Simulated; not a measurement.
# Sr7N: what a guessed cell relaxes into, part 2 of 4

The task: take a trial cell of Sr7N to zero force and stress.

DFT PBE, scalar-relativistic, plane waves, PAW. Earlier steps stand in the parts before.

### Step 4. Rough relaxation on the coarse mesh

File input.yaml:

```yaml
crystal:
  lattice:
    - [0.0, 4.70137187, 4.70137187]
    - [4.70137187, 0.0, 4.70137187]
    - [4.70137187, 4.70137187, 0.0]
  atoms:
    - { symbol: Sr, position: [0.5, 0.0, 0.0] }
    - { symbol: Sr, position: [0.0, 0.5, 0.5] }
    - { symbol: Sr, position: [0.0, 0.5, 0.0] }
    - { symbol: Sr, position: [0.5, 0.0, 0.5] }
    - { symbol: Sr, position: [0.0, 0.0, 0.5] }
    - { symbol: Sr, position: [0.5, 0.5, 0.0] }
    - { symbol: Sr, position: [0.5, 0.5, 0.5] }
    - { symbol: "N", position: [0.0, 0.0, 0.0] }
basis:
  ecutwfc: 420
kpoints:
  mp_grid: { grid: [4, 4, 4] }
hamiltonian:
  xc: pbe
scf:
  occupations: { method: gaussian, width: 0.1 }
  lower_state_search: "off"
output:
  forces: true
  stress: true
  eigenvalues: true
relax:
  adjacent_minimum: "off"
  f_tol: 0.04
  max_steps: 70
  cell: { stress_tol: 0.4 }
```

Launch:

```sh
$ dft run input.yaml --threads 1 --pin off --max-ram 2560MiB --backend cpu --events-out ev --progress --plain --runs-dir out
```

What it wrote:

```text
Warning: RAYON_NUM_THREADS=1 ignored (pool sized by the plan → 1); use --threads N
Engine: dft, x86_64-unknown-linux-gnu
Pseudopotentials: kind: paw
Pseudopotential: Sr, paw, valence charge 10, recommended cutoff 420 eV (normal), Sr.paw
Pseudopotential: N, paw, valence charge 5, recommended cutoff 420 eV (normal), N.paw
Functional definition: PBE
  parameter kappa = 0.804
  parameter beta = 0.06672455060314922
  exchange = pbe_x(kappa = kappa, mu = beta*pi^2/3)
  correlation = pbe_c(beta = beta)
Crystal: 8 atoms, lattice volume = 207.828 Å³
Basis set: ecut = 420 eV, 4015 PW (Γ), exchange–correlation on 90×90×90 points (8 copies of the dense FFT grid, shifted against one another)
Bands: 46, of which v1, the nominal top of the filled ones, is band 38 counted from 1 (37 counted from 0)
Symmetry: 48 space group operations
Space group: Fm-3m (ITA 225), of the structure as read, at distance tolerance 5.9e-5 Å
k-points: 8 of 64
Non-local potential: Sr, projectors of the file, l = 0: 3, l = 1: 2, l = 2: 2
Non-local potential: N, projectors of the file, l = 0: 2, l = 1: 2, l = 2: 1
PAW form: soft (Blöchl's): semilocal exchange-correlation on the pseudo side does not see the compensation charge
PAW one-centre angular grid: Sr, 110 points (default); XC on 64 Gauss nodes
PAW one-centre angular grid: N, 110 points (default); XC on 64 Gauss nodes
Initial density: superposition of atomic densities (neutral atoms: chi_scale 0, normalization atom), corrected by the library's trained network
Initial wavefunctions: pseudopotential atomic-orbital guess
Functional: x = pbe(κ = 0.804, μ = 0.2195149727645171), c = pbe(β = 0.06672455060314922)
SCF iter   1: F=—  HF=-25183.759768 eV  |F-HF|=—  |Δ(HF+E_count)|=         —  Δρ=4.36e-3  dr2=1.22e-1  ethr=1.77e-3  ⟨swp⟩=13.4  Hψ=2498  notcnv=0
preconditioner: auto → Resta (q_TF=auto, 2.302 Å⁻¹)  ε∞=3.0  [insulator: Δε(μ)=0.139 eV  Ē_g=14.060 eV  σ=0.100 eV  W_gap=0.61  n_scr=50 (ndim 8)  ℏωp=20.1 eV  f_vac=0.000  D(μ)=4.57/eV (n_scr^D=26)  ε∞_Penn≈3.0]
SCF iter   2: F=—  HF=-25183.737182 eV  |F-HF|=—  |Δ(HF+E_count)|=   2.26e-2  Δρ=2.27e-3  dr2=2.21e-2  ethr=1.63e-4  ⟨swp⟩=2.1  Hψ=470  notcnv=0
SCF iter   3: F=—  HF=-25183.733177 eV  |F-HF|=—  |Δ(HF+E_count)|=   4.01e-3  Δρ=5.46e-4  dr2=9.30e-4  ethr=2.95e-5  ⟨swp⟩=2.1  Hψ=479  notcnv=0
SCF iter   4: F=—  HF=-25183.733407 eV  |F-HF|=—  |Δ(HF+E_count)|=   2.30e-4  Δρ=2.03e-4  dr2=5.36e-5  ethr=1.24e-6  ⟨swp⟩=2.5  Hψ=590  notcnv=0
SCF iter   5: F=—  HF=-25183.733153 eV  |F-HF|=—  |Δ(HF+E_count)|=   2.54e-4  Δρ=7.51e-5  dr2=1.03e-5  ethr=7.15e-8  ⟨swp⟩=2.0  Hψ=666  notcnv=0
SCF iter   6: F=—  HF=-25183.733150 eV  |F-HF|=—  |Δ(HF+E_count)|=   2.67e-6  Δρ=2.59e-5  dr2=8.91e-7  ethr=1.38e-8  ⟨swp⟩=2.1  Hψ=462  notcnv=0
SCF iter   7: F=—  HF=-25183.733150 eV  |F-HF|=—  |Δ(HF+E_count)|=   1.87e-7  Δρ=7.36e-6  dr2=1.72e-7  ethr=1.33e-10  ⟨swp⟩=12.0  Hψ=1788  notcnv=0
SCF iter   8: F=-25183.733150 eV  HF=-25183.733150 eV  |F-HF|=1.20e-9  |Δ(HF+E_count)|=   7.81e-9  Δρ=1.54e-6  dr2=3.16e-9  ethr=1.33e-10  ⟨swp⟩=5.2  Hψ=1359  notcnv=0
SCF 1 converged in 8 iterations: F = -25183.733150 eV  dr2 = 3.16e-9
relax step   1: F+E_penalty+E_count = -25183.73314994 eV  Δ(F+E_penalty+E_count) = +0.000e0 eV  max|allowed force component| = 1.133e-28 eV/Å  Δτ_max = 0.0000 Å  P = +14.854 GPa  Ω = 207.828 Å³  (8 SCF iters, dr2 threshold 1.00e-7 eV, accepted)
Crystal: 8 atoms, lattice volume = 239.729 Å³
Basis set: ecut = 420 eV, 4645 PW (Γ), exchange–correlation on 90×90×90 points (8 copies of the dense FFT grid, shifted against one another)
Initial density: handed on by an earlier stage of this run
Initial wavefunctions: those handed on with the density
SCF iter   1: F=—  HF=-25186.403322 eV  |F-HF|=—  |Δ(HF+E_count)|=         —  Δρ=2.00e-2  dr2=2.38e0  ethr=3.10e-3  ⟨swp⟩=8.9  Hψ=1394  notcnv=0
preconditioner: auto → Resta (q_TF=auto, 2.248 Å⁻¹)  ε∞=2.8  [insulator: Δε(μ)=0.121 eV  Ē_g=14.053 eV  σ=0.100 eV  W_gap=0.60  n_scr=58 (ndim 8)  ℏωp=18.7 eV  f_vac=0.000  D(μ)=8.76/eV (n_scr^D=64)  ε∞_Penn≈2.8]
SCF iter   2: F=—  HF=-25186.101127 eV  |F-HF|=—  |Δ(HF+E_count)|=   3.02e-1  Δρ=4.88e-3  dr2=8.14e-2  ethr=3.10e-3  ⟨swp⟩=2.2  Hψ=486  notcnv=0  defer=6
preconditioner: auto → Kerker (q_TF=auto, 2.248 Å⁻¹)  [metal: Δε(μ)=0.097 eV  Ē_g=14.043 eV  σ=0.100 eV  W_gap=0.48  n_scr=58 (ndim 8)  ℏωp=18.7 eV  f_vac=0.000  D(μ)=6.31/eV (n_scr^D=50)]
SCF iter   3: F=—  HF=-25186.090578 eV  |F-HF|=—  |Δ(HF+E_count)|=   1.05e-2  Δρ=2.32e-3  dr2=3.73e-2  ethr=1.08e-4  ⟨swp⟩=2.0  Hψ=458  notcnv=0  defer=10
SCF iter   4: F=—  HF=-25186.080648 eV  |F-HF|=—  |Δ(HF+E_count)|=   9.93e-3  Δρ=7.49e-4  dr2=1.93e-3  ethr=4.98e-5  ⟨swp⟩=3.0  Hψ=642  notcnv=0  defer=10
SCF iter   5: F=—  HF=-25186.080456 eV  |F-HF|=—  |Δ(HF+E_count)|=   1.93e-4  Δρ=3.29e-4  dr2=5.37e-4  ethr=2.58e-6  ⟨swp⟩=3.0  Hψ=736  notcnv=0  defer=10
SCF iter   6: F=—  HF=-25186.080158 eV  |F-HF|=—  |Δ(HF+E_count)|=   2.98e-4  Δρ=6.17e-5  dr2=8.28e-6  ethr=7.15e-7  ⟨swp⟩=2.0  Hψ=425  notcnv=0  defer=13
SCF iter   7: F=—  HF=-25186.080161 eV  |F-HF|=—  |Δ(HF+E_count)|=   2.85e-6  Δρ=1.53e-5  dr2=1.05e-6  ethr=1.07e-9  ⟨swp⟩=13.5  Hψ=1891  notcnv=0
SCF iter   8: F=-25186.080161 eV  HF=-25186.080161 eV  |F-HF|=1.80e-9  |Δ(HF+E_count)|=   6.17e-8  Δρ=2.63e-6  dr2=2.20e-8  ethr=1.07e-9  ⟨swp⟩=4.8  Hψ=1097  notcnv=0
SCF 2 converged in 8 iterations: F = -25186.080161 eV  dr2 = 2.20e-8
relax step   2: F+E_penalty+E_count = -25186.08016079 eV  Δ(F+E_penalty+E_count) = -2.347e0 eV  max|allowed force component| = 1.472e-29 eV/Å  Δτ_max = 0.0000 Å  P = +9.206 GPa  Ω = 239.729 Å³  energy of the carried Pulay correction = -8.301e-3 eV  (8 SCF iters, dr2 threshold 8.00e-7 eV, accepted)
Crystal: 8 atoms, lattice volume = 275.188 Å³
Basis set: ecut = 420 eV, 5329 PW (Γ), exchange–correlation on 90×90×90 points (8 copies of the dense FFT grid, shifted against one another)
SCF iter   1: F=—  HF=-25187.950900 eV  |F-HF|=—  |Δ(HF+E_count)|=         —  Δρ=2.06e-2  dr2=2.97e0  ethr=3.10e-3  ⟨swp⟩=8.5  Hψ=1319  notcnv=0
preconditioner: auto → Resta (q_TF=auto, 2.197 Å⁻¹)  ε∞=18.5  [insulator: Δε(μ)=0.098 eV  Ē_g=2.206 eV  σ=0.100 eV  W_gap=0.50  n_scr=58 (ndim 8)  ℏωp=9.2 eV  f_vac=0.000  D(μ)=7.32/eV (n_scr^D=58)  ε∞_Penn≈18.5]
SCF iter   2: F=—  HF=-25187.668689 eV  |F-HF|=—  |Δ(HF+E_count)|=   2.82e-1  Δρ=4.20e-3  dr2=2.11e-1  ethr=3.10e-3  ⟨swp⟩=1.6  Hψ=444  notcnv=0  defer=1
preconditioner: auto → Kerker (q_TF=auto, 2.197 Å⁻¹)  [metal: Δε(μ)=0.056 eV  Ē_g=2.084 eV  σ=0.100 eV  W_gap=0.31  n_scr=58 (ndim 8)  ℏωp=9.2 eV  f_vac=0.000  D(μ)=8.66/eV (n_scr^D=58)]
SCF iter   3: F=—  HF=-25187.640623 eV  |F-HF|=—  |Δ(HF+E_count)|=   2.81e-2  Δρ=2.73e-3  dr2=7.50e-2  ethr=2.81e-4  ⟨swp⟩=1.9  Hψ=389  notcnv=0  defer=7
SCF iter   4: F=—  HF=-25187.619478 eV  |F-HF|=—  |Δ(HF+E_count)|=   2.11e-2  Δρ=1.01e-3  dr2=6.86e-3  ethr=1.00e-4  ⟨swp⟩=2.4  Hψ=455  notcnv=0  defer=7
SCF iter   5: F=—  HF=-25187.619184 eV  |F-HF|=—  |Δ(HF+E_count)|=   2.94e-4  Δρ=7.56e-4  dr2=3.07e-3  ethr=9.14e-6  ⟨swp⟩=2.1  Hψ=469  notcnv=0  defer=7
SCF iter   6: F=—  HF=-25187.619042 eV  |F-HF|=—  |Δ(HF+E_count)|=   1.41e-4  Δρ=8.72e-5  dr2=2.61e-5  ethr=4.10e-6  ⟨swp⟩=1.9  Hψ=414  notcnv=0  defer=7
SCF iter   7: F=—  HF=-25187.618797 eV  |F-HF|=—  |Δ(HF+E_count)|=   2.45e-4  Δρ=2.45e-5  dr2=3.04e-6  ethr=3.48e-8  ⟨swp⟩=3.0  Hψ=692  notcnv=0  defer=12
SCF iter   8: F=—  HF=-25187.618797 eV  |F-HF|=—  |Δ(HF+E_count)|=   2.54e-7  Δρ=1.33e-5  dr2=1.28e-6  ethr=1.07e-9  ⟨swp⟩=11.6  Hψ=1796  notcnv=0
SCF iter   9: F=-25187.618797 eV  HF=-25187.618797 eV  |F-HF|=1.34e-7  |Δ(HF+E_count)|=   5.81e-8  Δρ=4.88e-6  dr2=1.60e-7  ethr=1.07e-9  ⟨swp⟩=4.4  Hψ=1060  notcnv=0
SCF 3 converged in 9 iterations: F = -25187.618797 eV  dr2 = 1.60e-7
relax step   3: F+E_penalty+E_count = -25187.61879703 eV  Δ(F+E_penalty+E_count) = -1.539e0 eV  max|allowed force component| = 8.171e-29 eV/Å  Δτ_max = 0.0000 Å  P = +5.045 GPa  Ω = 275.188 Å³  energy of the carried Pulay correction = -1.625e-2 eV  (9 SCF iters, dr2 threshold 8.00e-7 eV, accepted)
[... 15 lines left out ...]
relax step   4: F+E_penalty+E_count = -25188.42515537 eV  Δ(F+E_penalty+E_count) = -8.064e-1 eV  max|allowed force component| = 1.132e-28 eV/Å  Δτ_max = 0.0000 Å  P = +1.939 GPa  Ω = 313.490 Å³  energy of the carried Pulay correction = -2.365e-2 eV  (10 SCF iters, dr2 threshold 8.00e-7 eV, accepted)
[... 12 lines left out ...]
relax step   5: F+E_penalty+E_count = -25188.60841727 eV  Δ(F+E_penalty+E_count) = -1.833e-1 eV  max|allowed force component| = 2.221e-29 eV/Å  Δτ_max = 0.0000 Å  P = +0.162 GPa  Ω = 343.245 Å³  energy of the carried Pulay correction = -2.872e-2 eV  (7 SCF iters, dr2 threshold 8.00e-7 eV, accepted)
[... 13 lines left out ...]
relax step   6: F+E_penalty+E_count = -25188.86670508 eV  Δ(F+E_penalty+E_count) = -2.583e-1 eV  max|allowed force component| = 1.124e-29 eV/Å  Δτ_max = 0.0000 Å  P = +0.859 GPa  Ω = 343.245 Å³  stress off target by 8.59e-1 GPa  SCF on the basis re-selected at this cell (its energy is not comparable with the rows above)  (8 SCF iters)
[... 13 lines left out ...]
relax step   7: F+E_penalty+E_count = -25188.91588232 eV  Δ(F+E_penalty+E_count) = -4.918e-2 eV  max|allowed force component| = 1.410e-29 eV/Å  Δτ_max = 0.0000 Å  P = +0.205 GPa  Ω = 359.321 Å³  energy of the carried Pulay correction = -3.317e-3 eV  (7 SCF iters, dr2 threshold 8.00e-7 eV, accepted)
iter 1 solved again at ethr=6.02e-7 eV; its pass at ethr=3.10e-3 eV (dr2=4.52e-4 eV) is discarded
SCF iter   1: F=—  HF=-25188.919398 eV  |F-HF|=—  |Δ(HF+E_count)|=         —  Δρ=7.72e-5  dr2=1.59e-5  ethr=6.02e-7  ⟨swp⟩=4.8  Hψ=3317  notcnv=0
preconditioner: auto → Kerker (q_TF=auto, 2.101 Å⁻¹)  [metal: Δε(μ)=0.055 eV  Ē_g=1.820 eV  σ=0.100 eV  W_gap=0.30  n_scr=58 (ndim 8)  ℏωp=8.1 eV  f_vac=0.000  D(μ)=6.72/eV (n_scr^D=26)]
SCF iter   2: F=—  HF=-25188.919386 eV  |F-HF|=—  |Δ(HF+E_count)|=   1.24e-5  Δρ=3.12e-5  dr2=5.25e-7  ethr=2.12e-8  ⟨swp⟩=2.0  Hψ=445  notcnv=0
SCF iter   3: F=—  HF=-25188.919264 eV  |F-HF|=—  |Δ(HF+E_count)|=   1.22e-4  Δρ=9.36e-6  dr2=4.66e-8  ethr=6.99e-10  ⟨swp⟩=2.2  Hψ=478  notcnv=0
iter 4 did not close the SCF: its close was put off for the readings that it lacked (scf_convergence_deferred on its scf_iter line)
SCF iter   4: F=-25188.919264 eV  HF=-25188.919264 eV  |F-HF|=5.78e-10  |Δ(HF+E_count)|=   4.17e-7  Δρ=8.83e-7  dr2=2.79e-9  ethr=6.22e-11  ⟨swp⟩=2.0  Hψ=466  notcnv=0
iter 5 did not close the SCF: its close was put off for the readings that it lacked (scf_convergence_deferred on its scf_iter line)
SCF iter   5: F=-25188.919264 eV  HF=-25188.919264 eV  |F-HF|=6.88e-10  |Δ(HF+E_count)|=  4.40e-10  Δρ=4.11e-7  dr2=9.16e-10  ethr=3.72e-12  ⟨swp⟩=3.4  Hψ=717  notcnv=0
SCF iter   6: F=-25188.919264 eV  HF=-25188.919264 eV  |F-HF|=7.28e-12  |Δ(HF+E_count)|=  5.46e-11  Δρ=4.22e-8  dr2=8.84e-12  ethr=1.22e-12  ⟨swp⟩=3.0  Hψ=1102  notcnv=0
SCF 8 converged in 6 iterations: F = -25188.919264 eV  dr2 = 8.84e-12
relax step   8: F+E_penalty+E_count = -25188.91926428 eV  Δ(F+E_penalty+E_count) = -3.382e-3 eV  max|allowed force component| = 1.177e-29 eV/Å  Δτ_max = 0.0000 Å  P = +0.206 GPa  Ω = 359.321 Å³  stress off target by 2.06e-1 GPa  SCF on the basis re-selected at this cell (its energy is not comparable with the rows above)  (6 SCF iters)
basis re-selected at this cell: Δ(F+E_penalty+E_count) = -3.382e-3 eV, ΔP = +0.001 GPa vs the last step (what re-selecting the basis moved, of the pressure what is left beyond the Pulay correction that the steps carried, after the strain that the cell walked since its last selection, with what the two solves' SCF thresholds leave and, on support functions, any second-order correction that the steps lacked; it is no measure of the basis error at this ecutwfc). This SCF's stress stands 2.06e-1 GPa from its target on what of the cell is left free (relax.cell.stress_tol is 4.00e-1 GPa) and its largest allowed force component is 1.18e-29 eV/Å (relax.f_tol is 4.00e-2 eV/Å): within both
SCF converged after 6 iterations
Free energy (F): -25188.919264 eV
Harris-Foulkes:  -25188.919264 eV  (|F-HF|=7.28e-12)
Internal energy: -25188.885615 eV  (E = F + TS)
E sigma→0 (E₀):  -25188.902440 eV
Entropy (-TS):   -0.033649 eV (-4.206 meV/atom)
Fermi energy:    5.466944 eV
--- Per-component energies (eV) ---
  E_band       = -908.753683
  E_kinetic    = 1814.965207
  E_local      = -5412.878619  (includes V_loc(G=0)·N_el)
  E_nonlocal   = 1466.785451
  E_hartree    = 1357.445792
  E_xc         = -1258.550678
  E_vxc        = -1190.858221  (∫ρ·V_xc dr)
  E_paw        = -18988.450615  (= ΣΔE_a)
  E_vpaw       = -301.659215  (= ΣTr[D̂ρ^β])
  E_aug_tail   = 0.000070  (compensation charges beyond the density's cutoff)
  E_ewald      = -4168.202224
  E_smearing   = -0.033649  (= −TS)
  E_closure    = -0.000000  (closes the sum)
  Σ components = -25188.919264   (vs F -25188.919264, Δ=0.00e0)
--- Forces (eV/Å), atoms counted from 1 ---
  atom   1  Sr     0.00000000    -0.00000000     0.00000000
  atom   2  Sr     0.00000000     0.00000000    -0.00000000
  atom   3  Sr     0.00000000     0.00000000     0.00000000
  atom   4  Sr     0.00000000    -0.00000000     0.00000000
  atom   5  Sr     0.00000000     0.00000000    -0.00000000
  atom   6  Sr     0.00000000    -0.00000000     0.00000000
  atom   7  Sr     0.00000000    -0.00000000    -0.00000000
  atom   8  N      0.00000000    -0.00000000    -0.00000000
  max |Σ_I F_I| component: 1.09e-28 eV/Å
--- Stress (GPa, compression-positive) ---
        0.206483      -0.000000      -0.000000
       -0.000000       0.206483       0.000000
       -0.000000       0.000000       0.206483
  P = ⅓ Tr σ = 0.2065 GPa (2.065 kbar)
--- Band table (eV; the first three rows and the last of 8) ---
  k-point 0: bands = ["-30.9338", "-30.9100", "-30.9100", "-30.9100", "-30.8986", "-30.8986", "-30.5597", "-13.1426", "-13.0733", "-13.0733", "-13.0733", "-13.0443", "-13.0443", "-13.0443", "-12.8932", "-12.8932", "-12.8932", "-12.8074", "-12.8074", "-12.8074", "-12.8066", "-12.8066", "-12.8045", "-12.8045", "-12.8045", "-12.5476", "-12.5476", "-12.5476", "-5.6664", "1.9935", "4.4869", "4.5130", "4.5130", "4.5130", "4.8891", "4.8891", "4.8891", "5.1447", "5.1447", "5.8956", "6.1589", "6.1648", "6.1648", "6.1648", "6.5275", "6.5275"]
  k-point 1: bands = ["-30.9303", "-30.9134", "-30.9083", "-30.9083", "-30.9003", "-30.9003", "-30.5599", "-13.1139", "-13.0630", "-13.0454", "-13.0454", "-13.0253", "-13.0218", "-13.0218", "-12.9054", "-12.9054", "-12.8815", "-12.8458", "-12.8388", "-12.8388", "-12.8164", "-12.8111", "-12.8111", "-12.8052", "-12.8052", "-12.5734", "-12.5523", "-12.5523", "-5.6633", "2.2557", "3.9723", "4.5502", "4.5502", "4.5958", "4.9171", "4.9171", "5.0113", "5.3636", "5.3636", "5.8234", "6.1142", "6.3354", "6.3354", "6.3958", "6.4441", "6.4441"]
  k-point 2: bands = ["-30.9219", "-30.9217", "-30.9043", "-30.9043", "-30.9043", "-30.9043", "-30.5600", "-13.0749", "-13.0716", "-13.0085", "-13.0085", "-12.9866", "-12.9866", "-12.9470", "-12.9332", "-12.9132", "-12.9132", "-12.8995", "-12.8995", "-12.8614", "-12.8368", "-12.8140", "-12.8140", "-12.8045", "-12.8045", "-12.6008", "-12.5569", "-12.5569", "-5.6602", "2.7492", "3.3240", "4.5129", "4.5129", "4.7072", "5.0133", "5.2080", "5.2080", "5.4417", "5.4417", "5.6638", "6.3452", "6.3452", "6.3771", "6.5828", "6.6202", "6.6202"]
  k-point 7: bands = ["-30.9183", "-30.9183", "-30.9103", "-30.9101", "-30.9019", "-30.9019", "-30.5601", "-13.0216", "-13.0216", "-13.0044", "-12.9915", "-12.9825", "-12.9747", "-12.9392", "-12.9268", "-12.9268", "-12.9223", "-12.9203", "-12.9203", "-12.8572", "-12.8500", "-12.8450", "-12.8276", "-12.8175", "-12.8175", "-12.5833", "-12.5833", "-12.5675", "-5.6582", "3.4247", "3.4247", "3.4428", "4.4636", "4.7526", "4.9257", "4.9257", "5.6363", "5.6363", "6.0869", "6.1757", "6.1757", "6.2952", "6.3140", "6.3900", "6.7192", "6.7253"]
--- Relaxed structure (6 steps of the walk, 6 accepted, 2 SCFs on fresh bases) ---
  F+E_penalty+E_count = -25188.91926428 eV   max|allowed force component| = 1.177e-29 eV/Å   (the final SCF, on the basis selected at the relaxed cell)
  cell:  # Å, volume = 359.3209 Å³
    - [-6.178138589885903e-34, 5.642663699461355, 5.642663699461355]
    - [5.642663699461355, 4.034897728549195e-33, 5.642663699461355]
    - [5.642663699461355, 5.642663699461355, -9.713052937707218e-34]
  atoms:
    - { symbol: Sr, position: [0.5, 0.0, 0.0] }
    - { symbol: Sr, position: [0.0, 0.5, 0.5] }
    - { symbol: Sr, position: [0.0, 0.5, 0.0] }
    - { symbol: Sr, position: [0.5, 0.0, 0.5] }
    - { symbol: Sr, position: [-3.9726895704990475e-35, -3.9726895704990475e-35, 0.5] }
    - { symbol: Sr, position: [0.5, 0.5, 0.0] }
    - { symbol: Sr, position: [0.5, 0.5, 0.5] }
    - { symbol: N, position: [7.584976813834642e-35, -7.435624246469216e-35, -4.3418924940636745e-35] }
```

Run time: 25 s. Hardware: 1 thread of Intel Xeon 6975P-C (Granite Rapids), shared host; peak memory 0.57 GiB.

Relaxation path:

```
step  E - E(step 1) (eV/cell)  largest force component (eV/Å)  pressure (GPa)  volume (Å³)
   1                   0.0000                          0.0000           14.85       207.83
   2                  -2.3470                          0.0000            9.21       239.73
   3                  -3.8856                          0.0000            5.05       275.19
   4                  -4.6920                          0.0000            1.94       313.49
   5                  -4.8753                          0.0000            0.16       343.24
   6                  -5.1336                          0.0000            0.86       343.24
   7                  -5.1827                          0.0000            0.21       359.32
   8                  -5.1861                          0.0000            0.21       359.32
```

Step 1 is the start. Steps 6, 8 each repeat the geometry before them on a plane-wave basis chosen anew, so the energy can jump there without any move.

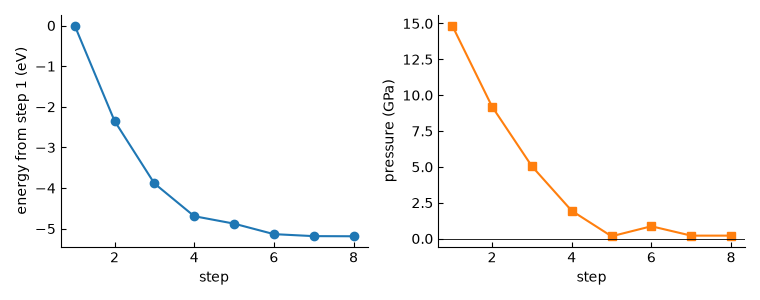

Energy and pressure along the relaxation.

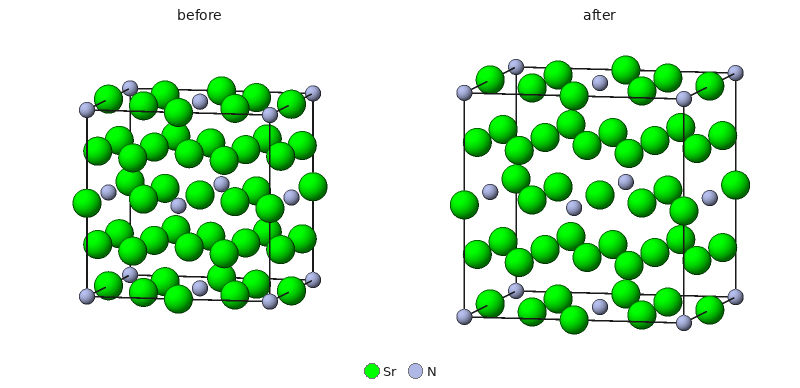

Before and after, at one scale.

Lengths and angles in the start's conventional setting:

|  | before | after | change |
| --- | --- | --- | --- |
| a (Å) | 9.403 | 11.285 | +20.0 % |
| b (Å) | 9.403 | 11.285 | +20.0 % |
| c (Å) | 9.403 | 11.285 | +20.0 % |
| volume (Å³/atom) | 25.98 | 44.92 | +72.9 % |
| shortest distance (Å) | 3.324 | 3.990 | +20.0 % |
| space group (0.01 Å) | Fm-3m | Fm-3m | same |

Forces and stress were held to the start's 48 operations: a distortion of lower symmetry was not tested.

[end of part 2 of 4]
